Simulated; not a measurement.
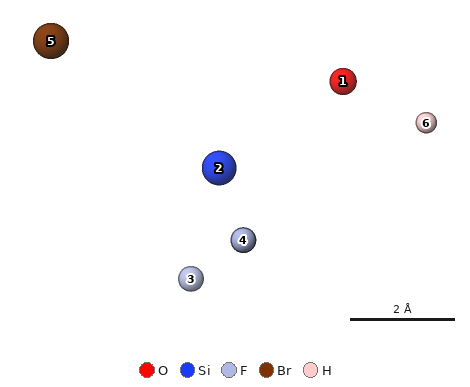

The input geometry (ball-and-stick view, seen at a tilt; atoms are numbered from 1 in the order of the input). Sticks are drawn by distance; a stretched bond gets none, so the picture shows separate pieces.

**Run report: SiHBrOF2, single-point calculation**

- system: SiHBrOF2
- method: RKS B2GP-PLYP/def2-TZVP

Some settings of this run were made unusual or wrong on purpose. The geometry comes from this level: PBE0-D4/def2-TZVP.

## The input
```yaml
crystal:
  periodic: [false, false, false]
  atoms:
    - {symbol: O, position_ang: [-1.703434, 0.757725, 1.567332]}
    - {symbol: Si, position_ang: [0.448637, -0.094757, -0.405528]}
    - {symbol: F, position_ang: [2.448221, -1.896529, 0.875354]}
    - {symbol: F, position_ang: [-0.706223, -1.649223, -2.671709]}
    - {symbol: Br, position_ang: [2.314726, 3.265918, -1.829927]}
    - {symbol: H, position_ang: [-2.722370, -0.504263, 2.376986]}
basis:
  gaussian: {orbitals: def2-TZVP}
hamiltonian: {xc: {name: B2GP-PLYP}}
scf: {lower_state_search: off}
```

Command:
```bash
dft run in.yaml --threads 4 --pin off --events-out ev --progress --plain --max-ram 10444MiB
```

## The program's output
```
Functional definition: B2GP-PLYP
  name "B2GP-PLYP"
  cite "Karton, Tarnopolsky, Lamère, Schatz & Martin, J. Phys. Chem. A 112, 12868 (2008) doi:10.1021/jp801805p"
  cite "Becke, Phys. Rev. A 38, 3098 (1988) doi:10.1103/PhysRevA.38.3098"
  cite "Lee, Yang & Parr, Phys. Rev. B 37, 785 (1988) doi:10.1103/PhysRevB.37.785"
  parameter a = 0.65
  parameter c = 0.36
  exchange = (1 - a)*b88_x + a*exact_x
  correlation = (1 - c)*lyp_c + c*(mp2_os + mp2_ss)
these checks for a lower state are left out or cut short: stability, starts, cluster_reference, orbital_swaps, neighbouring_geometries, increment
1202 factors; integrals over basis functions are off by at most 9.0e-4 eV
mean field evaluation 1: about -85343.4610 eV, gradient 9.4e1 eV
mean field evaluation 2: about -85343.4774 eV, gradient 9.4e1 eV
mean field evaluation 4: about -85340.0090 eV, gradient 8.4e1 eV
mean field evaluation 8: about -85367.4591 eV, gradient 7.1e0 eV
mean field evaluation 16: about -85368.0250 eV, gradient 2.0e-1 eV
mean field -85368.02965332 eV, -3137.2172252307 hartree, gradient 4.8e-6 eV, S^2 0.000000; 0 other end points of the search recorded, 0 dependent functions left out
17 core orbitals not correlated: weight in the atoms' cores, before any rotation towards them, 1.000 or more for the frozen orbitals, at most 0.000 for the correlated occupied ones
reference -85368.02979877 eV, -3137.2172305757 hartree; 21, 21 occupied and 146, 146 virtual orbitals, 1202 factors
second order -47.63424694 eV of doubles, -0.00000000 eV of singles
Total energy: -85385.17812766 eV, -3137.8474200391 hartree
Checks for a lower state left out: stability, starts, cluster_reference, orbital_swaps, neighbouring_geometries, increment
```

## What the run reported

- outcome: converged
- total energy: −85385.1781 eV
- mean-field energy: −85368.0298 eV
- hardware: 4 threads of Arm Neoverse V1, 23 GiB of memory available, shared host
- wall time: 4.1 s (CPU time 15 s)
- peak memory: 0.38 GiB

## Diagnosis

This input holds a deliberate fault: the coordinates are scaled as if typed in the wrong unit. The run converged all the same; its numbers are those of the faulty input and shouldn't be used.
